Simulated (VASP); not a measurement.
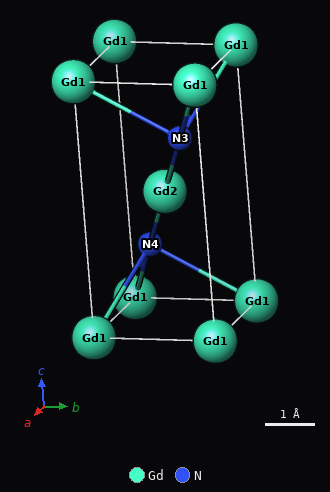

Fig. 1: The input geometry (ball-and-stick view of the reduced cell, seen slightly off an axis; atoms are numbered from 1 in the order of the input).

Geometry relaxation of GdN (part 1 of 3)

The run: geometry relaxation of GdN (4 atoms in the cell). Method and program: Kohn-Sham DFT of a periodic cell, PBE, VASP PAW PBE potentials, recommended, spin-polarised (VASP 6.6.1).

The structure derives from an entry of the Crystallography Open Database.

## INCAR
```
PREC = Accurate
ENCUT = 600
EDIFF = 1E-6
ISMEAR = 1
SIGMA = 0.1
LREAL = False
LASPH = True
NELM = 150
ALGO = Normal
ISIF = 3
LWAVE = False
LCHARG = False
ISPIN = 2
MAGMOM = 7 -7 0 0
LORBIT = 11
LMAXMIX = 6
GGA = PE
IBRION = 2
NSW = 90
EDIFFG = -0.01
AMIX = 0.2
BMIX = 1E-4
AMIX_MAG = 0.8
BMIX_MAG = 1E-4
KPAR = 2
```

## KPOINTS
```
Automatic mesh
0
Gamma
  12 12 12
```

## POSCAR
```
GdN
1.0
   -2.4995000000     -2.4995000000      4.9990000000
   -4.9990000000     -2.4995000000      2.4995000000
   -2.4995000000     -4.9990000000      2.4995000000
Gd N
2 2
Direct
    0.0000000000      0.0000000000      0.0000000000
    0.5000000000      0.5000000000      0.5000000000
    0.2500000000      0.2500000000      0.2500000000
    0.7500000000      0.7500000000      0.7500000000
```

Hardware: 2 threads of Intel Xeon @ 2.50GHz (Skylake/Cascade Lake), 64 GiB of memory available, shared host.

Launch command:
```bash
cat potpaw_PBE.64/Gd/POTCAR potpaw_PBE.64/N/POTCAR > POTCAR
mpirun -np 2 vasp_std > vasp.out
```

## OSZICAR
```
N       E                     dE             d eps       ncg     rms          rms(c)
DAV:   1     0.359465301166E+03    0.35947E+03   -0.17956E+04 27591   0.966E+03
DAV:   2     0.627735201760E+02   -0.29669E+03   -0.28073E+03 31648   0.580E+02
DAV:   3    -0.305380535743E+02   -0.93312E+02   -0.89717E+02 38603   0.443E+02
DAV:   4    -0.453309526830E+02   -0.14793E+02   -0.14655E+02 38595   0.170E+02
DAV:   5    -0.478603186812E+02   -0.25294E+01   -0.25149E+01 40053   0.460E+01    0.620E+01
DAV:   6    -0.446107055930E+02    0.32496E+01   -0.54117E+01 36283   0.181E+02    0.140E+02
DAV:   7    -0.457210281613E+02   -0.11103E+01   -0.11127E+01 36145   0.305E+01    0.937E+01
DAV:   8    -0.460523415303E+02   -0.33131E+00   -0.15492E+00 40088   0.109E+01    0.749E+01
DAV:   9    -0.463179435354E+02   -0.26560E+00   -0.94636E-01 36665   0.293E+01    0.719E+01
DAV:  10    -0.464505000028E+02   -0.13256E+00   -0.13580E+00 36350   0.946E+00    0.535E+01
DAV:  11    -0.464449634791E+02    0.55365E-02   -0.16797E-01 40096   0.807E+00    0.445E+01
DAV:  12    -0.464214461080E+02    0.23517E-01   -0.12841E-01 38765   0.641E+00    0.357E+01
DAV:  13    -0.464256388627E+02   -0.41928E-02   -0.64675E-02 38616   0.663E+00    0.334E+01
DAV:  14    -0.464441190714E+02   -0.18480E-01   -0.85925E-02 40221   0.538E+00    0.335E+01
DAV:  15    -0.464464361375E+02   -0.23171E-02   -0.62519E-02 39789   0.158E+00    0.375E+01
DAV:  16    -0.464589808730E+02   -0.12545E-01   -0.95006E-03 39170   0.466E+00    0.392E+01
DAV:  17    -0.464797553379E+02   -0.20774E-01   -0.21915E-02 40413   0.454E+00    0.407E+01
DAV:  18    -0.464806685150E+02   -0.91318E-03   -0.17455E-02 38543   0.112E+00    0.429E+01
DAV:  19    -0.464837466517E+02   -0.30781E-02   -0.17991E-03 40701   0.666E-01    0.431E+01
DAV:  20    -0.464840057845E+02   -0.25913E-03   -0.79004E-04 36124   0.114E-01    0.434E+01
DAV:  21    -0.464853673510E+02   -0.13616E-02   -0.16814E-04 36232   0.211E-01    0.437E+01
DAV:  22    -0.464903782106E+02   -0.50109E-02   -0.68683E-04 38578   0.428E-01    0.438E+01
DAV:  23    -0.464930989448E+02   -0.27207E-02   -0.77593E-04 40384   0.173E-01    0.436E+01
DAV:  24    -0.464907306915E+02    0.23683E-02   -0.85936E-04 32607   0.161E+00    0.403E+01
DAV:  25    -0.464868996191E+02    0.38311E-02   -0.14973E-03 37382   0.210E+00    0.363E+01
DAV:  26    -0.464794149431E+02    0.74847E-02   -0.23125E-03 40744   0.178E+00    0.333E+01
DAV:  27    -0.464718942197E+02    0.75207E-02   -0.32722E-03 38600   0.119E+00    0.310E+01
DAV:  28    -0.464471083923E+02    0.24786E-01   -0.17826E-02 37644   0.425E+00    0.227E+01
DAV:  29    -0.464320709480E+02    0.15037E-01   -0.33756E-02 35280   0.383E+00    0.176E+01
DAV:  30    -0.464303790354E+02    0.16919E-02   -0.29723E-02 40808   0.142E+00    0.134E+01
DAV:  31    -0.464307441365E+02   -0.36510E-03   -0.51876E-03 25544   0.321E-01    0.119E+01
DAV:  32    -0.464266956360E+02    0.40485E-02   -0.48335E-03 39989   0.233E+00    0.104E+01
DAV:  33    -0.464235488436E+02    0.31468E-02   -0.13187E-02 40088   0.243E+00    0.681E+00
DAV:  34    -0.464242656312E+02   -0.71679E-03   -0.94601E-03 35568   0.366E-01    0.375E+00
DAV:  35    -0.464243339892E+02   -0.68358E-04   -0.80498E-04 36088   0.207E-01    0.252E+00
DAV:  36    -0.464243546032E+02   -0.20614E-04   -0.17684E-04 32912   0.177E-01    0.188E+00
DAV:  37    -0.464242935613E+02    0.61042E-04   -0.14173E-04 34256   0.130E-01    0.147E+00
DAV:  38    -0.464242942987E+02   -0.73735E-06   -0.41008E-05 31730   0.839E-02    0.114E+00
DAV:  39    -0.464242892729E+02    0.50258E-05   -0.11508E-05 24312   0.463E-02    0.969E-01
DAV:  40    -0.464242844619E+02    0.48110E-05   -0.27046E-06 20525   0.380E-02    0.730E-01
DAV:  41    -0.464242658122E+02    0.18650E-04   -0.30635E-05 31698   0.954E-02    0.318E-01
DAV:  42    -0.464242625784E+02    0.32337E-05   -0.19720E-05 31578   0.451E-02    0.103E-01
DAV:  43    -0.464242607853E+02    0.17932E-05   -0.94619E-07 13991   0.370E-02    0.668E-02
DAV:  44    -0.464242590644E+02    0.17208E-05   -0.24166E-06 17212   0.464E-02    0.710E-02
DAV:  45    -0.464242574870E+02    0.15774E-05   -0.93586E-06 23055   0.699E-02    0.542E-02
DAV:  46    -0.464242573580E+02    0.12906E-06   -0.52220E-06 19199   0.515E-02
   1 F= -.46424257E+02 E0= -.46424336E+02  d E =-.464243E+02  mag=     0.0000
       N       E                     dE             d eps       ncg     rms          rms(c)
DAV:   1    -0.465766584325E+02   -0.15240E+00   -0.17578E+00 36056   0.603E+01    0.223E+01
DAV:   2    -0.464607832645E+02    0.11588E+00   -0.32294E-01 29935   0.374E+01    0.762E+00
DAV:   3    -0.464313956568E+02    0.29388E-01   -0.10623E-01 34675   0.166E+01    0.479E+00
DAV:   4    -0.464264989911E+02    0.48967E-02   -0.41989E-02 36688   0.584E+00    0.332E+00
DAV:   5    -0.464273390637E+02   -0.84007E-03   -0.15415E-02 39341   0.123E+00    0.160E+00
DAV:   6    -0.464253515831E+02    0.19875E-02   -0.39611E-03 40096   0.128E+00    0.220E+00
DAV:   7    -0.464247114456E+02    0.64014E-03   -0.13232E-03 39564   0.542E-01    0.196E+00
DAV:   8    -0.464238819281E+02    0.82952E-03   -0.42909E-03 39573   0.312E+00    0.853E-01
DAV:   9    -0.464241678131E+02   -0.28588E-03   -0.29120E-03 37896   0.715E-01    0.927E-01
DAV:  10    -0.464242310829E+02   -0.63270E-04   -0.67383E-04 36392   0.223E-01    0.982E-01
DAV:  11    -0.464242446554E+02   -0.13573E-04   -0.96764E-05 35912   0.891E-02    0.850E-01
DAV:  12    -0.464241582984E+02    0.86357E-04   -0.32029E-05 38261   0.214E-01    0.794E-01
DAV:  13    -0.464241480434E+02    0.10255E-04   -0.42206E-05 35674   0.268E-01    0.350E-01
DAV:  14    -0.464241370277E+02    0.11016E-04   -0.42564E-05 35491   0.554E-02    0.333E-01
DAV:  15    -0.464241361083E+02    0.91941E-06   -0.38173E-06 23731   0.858E-02
   2 F= -.46424136E+02 E0= -.46424217E+02  d E =0.121250E-03  mag=    -0.0000
       N       E                     dE             d eps       ncg     rms          rms(c)
DAV:   1    -0.464578975375E+02   -0.33761E-01   -0.36566E-01 36185   0.280E+01    0.129E+01
DAV:   2    -0.464340842652E+02    0.23813E-01   -0.79138E-02 28676   0.129E+01    0.436E+00
DAV:   3    -0.464276046288E+02    0.64796E-02   -0.22576E-02 38027   0.652E+00    0.303E+00
DAV:   4    -0.464268436214E+02    0.76101E-03   -0.64383E-03 37080   0.137E+00    0.188E+00
DAV:   5    -0.464266019876E+02    0.24163E-03   -0.18871E-03 39594   0.398E-01    0.129E+00
DAV:   6    -0.464259508224E+02    0.65117E-03   -0.85545E-04 39504   0.960E-01    0.120E+00
DAV:   7    -0.464257542238E+02    0.19660E-03   -0.46554E-04 39937   0.494E-01    0.117E+00
DAV:   8    -0.464256658617E+02    0.88362E-04   -0.42496E-04 38330   0.509E-01    0.420E-01
DAV:   9    -0.464256806406E+02   -0.14779E-04   -0.33757E-04 39962   0.460E-01    0.152E-01
DAV:  10    -0.464256977965E+02   -0.17156E-04   -0.20097E-04 34965   0.893E-02    0.146E-01
DAV:  11    -0.464256985088E+02   -0.71227E-06   -0.17307E-05 35144   0.545E-02    0.108E-01
DAV:  12    -0.464257004021E+02   -0.18933E-05   -0.39321E-06 23448   0.109E-01    0.616E-02
DAV:  13    -0.464257001202E+02    0.28191E-06   -0.83662E-07 15525   0.498E-02
   3 F= -.46425700E+02 E0= -.46425780E+02  d E =-.144276E-02  mag=    -0.0000
       N       E                     dE             d eps       ncg     rms          rms(c)
DAV:   1    -0.464267147462E+02   -0.10143E-02   -0.11488E-02 36466   0.491E+00    0.220E+00
DAV:   2    -0.464259753422E+02    0.73940E-03   -0.23801E-03 29590   0.242E+00    0.733E-01
DAV:   3    -0.464257700450E+02    0.20530E-03   -0.63097E-04 35897   0.118E+00    0.448E-01
DAV:   4    -0.464257320879E+02    0.37957E-04   -0.25502E-04 39545   0.420E-01    0.383E-01
DAV:   5    -0.464257398810E+02   -0.77931E-05   -0.76866E-05 37735   0.125E-01    0.168E-01
DAV:   6    -0.464257246812E+02    0.15200E-04   -0.22601E-05 40051   0.130E-01    0.224E-01
DAV:   7    -0.464257186410E+02    0.60403E-05   -0.58738E-06 28895   0.641E-02    0.154E-01
DAV:   8    -0.464257117179E+02    0.69231E-05   -0.40234E-05 40133   0.275E-01    0.214E-01
DAV:   9    -0.464257134764E+02   -0.17585E-05   -0.22095E-05 37911   0.728E-02    0.407E-02
DAV:  10    -0.464257138392E+02   -0.36280E-06   -0.42378E-06 25289   0.166E-02
   4 F= -.46425714E+02 E0= -.46425793E+02  d E =-.145648E-02  mag=    -0.0000
       N       E                     dE             d eps       ncg     rms          rms(c)
DAV:   1    -0.464259985729E+02   -0.28510E-03   -0.30325E-03 36457   0.252E+00    0.118E+00
DAV:   2    -0.464257938498E+02    0.20472E-03   -0.62371E-04 30003   0.126E+00    0.405E-01
DAV:   3    -0.464257339503E+02    0.59899E-04   -0.17188E-04 35591   0.624E-01    0.233E-01
DAV:   4    -0.464257210738E+02    0.12877E-04   -0.74857E-05 39185   0.253E-01    0.172E-01
DAV:   5    -0.464257229303E+02   -0.18565E-05   -0.21626E-05 35822   0.649E-02    0.688E-02
DAV:   6    -0.464257192870E+02    0.36433E-05   -0.30900E-06 23368   0.601E-02    0.652E-02
DAV:   7    -0.464257168919E+02    0.23951E-05   -0.30617E-06 24784   0.612E-02    0.593E-02
DAV:   8    -0.464257152880E+02    0.16039E-05   -0.75532E-06 26234   0.676E-02    0.236E-02
DAV:   9    -0.464257162560E+02   -0.96797E-06   -0.93327E-06 26487   0.302E-02
   5 F= -.46425716E+02 E0= -.46425796E+02  d E =-.145890E-02  mag=     0.0000
```

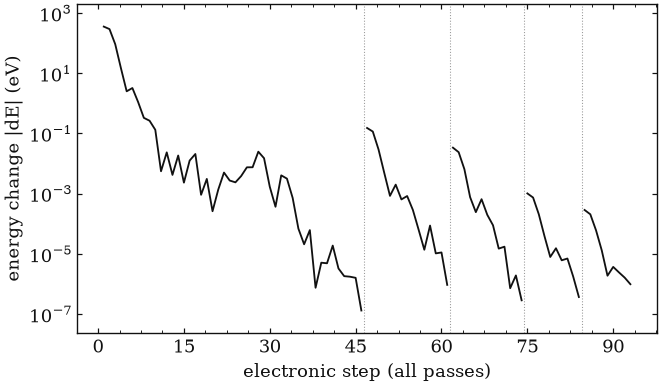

Fig. 2: Convergence of the self-consistent field: energy change |dE| against the electronic step. Each stretch between dotted lines is the SCF of one geometry step of a relaxation. The 5 ionic steps take 9 to 46 electronic steps each.

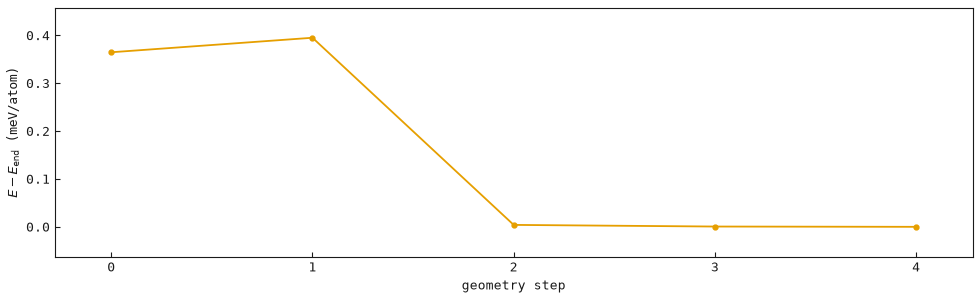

Fig. 3: Progress of the relaxation, step by step (steps are counted from 0). The energy falls by 0.4 meV per atom in 4 geometry steps. All forces vanish by symmetry, so only the cell relaxes. The atoms keep their places relative to the cell (all moves are under 0.005 Å). 

## Parts of OUTCAR
```
PREC = Accurate
   ENCUT = 600
   EDIFF = 1E-6
   ISMEAR = 1
   LREAL = False
   LASPH = True
   NELM = 150
   ISIF = 3
   ISPIN = 2
   LORBIT = 11
   GGA = PE
   IBRION = 2
   NSW = 90
   EDIFFG = -0.01
   AMIX = 0.2
   AMIX_MAG = 0.8

 ion  position               nearest neighbor table
   1  0.000  0.000  0.000-   4 2.50   4 2.50   4 2.50   3 2.50   3 2.50   3 2.50   2 3.53   2 3.53
                             2 3.53   2 3.53   2 3.53   2 3.53
   2  0.500  0.500  0.500-   3 2.50   3 2.50   3 2.50   4 2.50   4 2.50   4 2.50   1 3.53   1 3.53
                             1 3.53   1 3.53   1 3.53   1 3.53
   3  0.250  0.250  0.250-   1 2.50   1 2.50   1 2.50   2 2.50   2 2.50   2 2.50
   4  0.750  0.750  0.750-   2 2.50   2 2.50   2 2.50   1 2.50   1 2.50   1 2.50

  LATTYP: Found a trigonal (rhomboedric) cell.
 ALAT       =     6.1224996121
 COS(alpha) =     0.8333333333

  Lattice vectors:

 A1 = (  -2.4995000000,  -2.4995000000,   4.9990000000)
 A2 = (  -4.9990000000,  -2.4995000000,   2.4995000000)
 A3 = (  -2.4995000000,  -4.9990000000,   2.4995000000)

Analysis of symmetry for initial positions (statically):
=====================================================================
 Subroutine PRICEL returns following result:

  LATTYP: Found a face centered cubic cell.
 ALAT       =     4.9990000000

  Lattice vectors:

 A1 = (   2.4995000000,  -2.4995000000,   0.0000000000)
 A2 = (   0.0000000000,  -2.4995000000,  -2.4995000000)
 A3 = (   2.4995000000,   0.0000000000,  -2.4995000000)

   2 primitive cells build up your supercell.

 Routine SETGRP: Setting up the symmetry group for a
 trigonal (rhombohedral) supercell.

 Subroutine GETGRP returns: Found 12 space group operations
 (whereof 12 operations were pure point group operations)
 out of a pool of 12 trial point group operations.

The static configuration has the point symmetry D_3d.

Analysis of symmetry for dynamics (positions and initial velocities):
=====================================================================
 Subroutine PRICEL returns following result:

  LATTYP: Found a face centered cubic cell.
 ALAT       =     4.9990000000

  Lattice vectors:

 A1 = (   2.4995000000,  -2.4995000000,   0.0000000000)
 A2 = (   0.0000000000,  -2.4995000000,  -2.4995000000)
 A3 = (   2.4995000000,   0.0000000000,  -2.4995000000)

   2 primitive cells build up your supercell.

 Routine SETGRP: Setting up the symmetry group for a
 trigonal (rhombohedral) supercell.

 Subroutine GETGRP returns: Found 12 space group operations
 (whereof 12 operations were pure point group operations)
 out of a pool of 12 trial point group operations.

The dynamic configuration has the point symmetry D_3d.

Analysis of structural, dynamic, and magnetic symmetry:
=====================================================================
 Subroutine PRICEL returns following result:

  LATTYP: Found a face centered cubic cell.
 ALAT       =     4.9990000000

  Lattice vectors:

 A1 = (   2.4995000000,  -2.4995000000,   0.0000000000)
 A2 = (   0.0000000000,  -2.4995000000,  -2.4995000000)
 A3 = (   2.4995000000,   0.0000000000,  -2.4995000000)

   2 primitive cells build up your supercell.

 Routine SETGRP: Setting up the symmetry group for a
 trigonal (rhombohedral) supercell.

 Subroutine GETGRP returns: Found 12 space group operations
 (whereof 12 operations were pure point group operations)
 out of a pool of 12 trial point group operations.

The overall configuration has the point symmetry D_3d.

 Subroutine INISYM returns: Found 12 space group operations
 (whereof 12 operations are pure point group operations),
 and found     2 'primitive' translations

----------------------------------------------------------------------------------------

                                     Primitive cell

  volume of cell :      31.2313

  direct lattice vectors                    reciprocal lattice vectors
     2.499500000 -2.499500000  0.000000000     0.200040008 -0.200040008  0.200040008
     0.000000000 -2.499500000 -2.499500000    -0.200040008 -0.200040008 -0.200040008
     2.499500000  0.000000000 -2.499500000     0.200040008  0.200040008 -0.200040008

  length of vectors
     3.534826799  3.534826799  3.534826799     0.346479457  0.346479457  0.346479457

  position of ions in fractional coordinates (direct lattice)
     0.000000000  0.000000000  0.000000000
     0.500000000  0.500000000  0.500000000

  ion indices of the primitive-cell ions
   primitive index   ion index
                 1           1
                 2           3

----------------------------------------------------------------------------------------

 KPOINTS: Automatic mesh

Automatic generation of k-mesh.
 Grid dimensions read from file:
 generate k-points for:   12   12   12

 Generating k-lattice:

  Cartesian coordinates                     Fractional coordinates (reciprocal lattice)
     0.008335000  0.008335000  0.025005001     0.083333333  0.000000000  0.000000000
    -0.025005001  0.008335000 -0.008335000     0.000000000  0.083333333  0.000000000
     0.008335000 -0.025005001 -0.008335000     0.000000000  0.000000000  0.083333333

  Length of vectors
     0.027644069  0.027644069  0.027644069

  Shift w.r.t. Gamma in fractional coordinates (k-lattice)
     0.000000000  0.000000000  0.000000000
```

The PBE cell relaxation behind this (4 atoms in its input) took 2.2 h of wall time on 2 MPI ranks of Intel Xeon Platinum 8259CL (Skylake/Cascade Lake). The machine was shared with other jobs, which can slow a run.
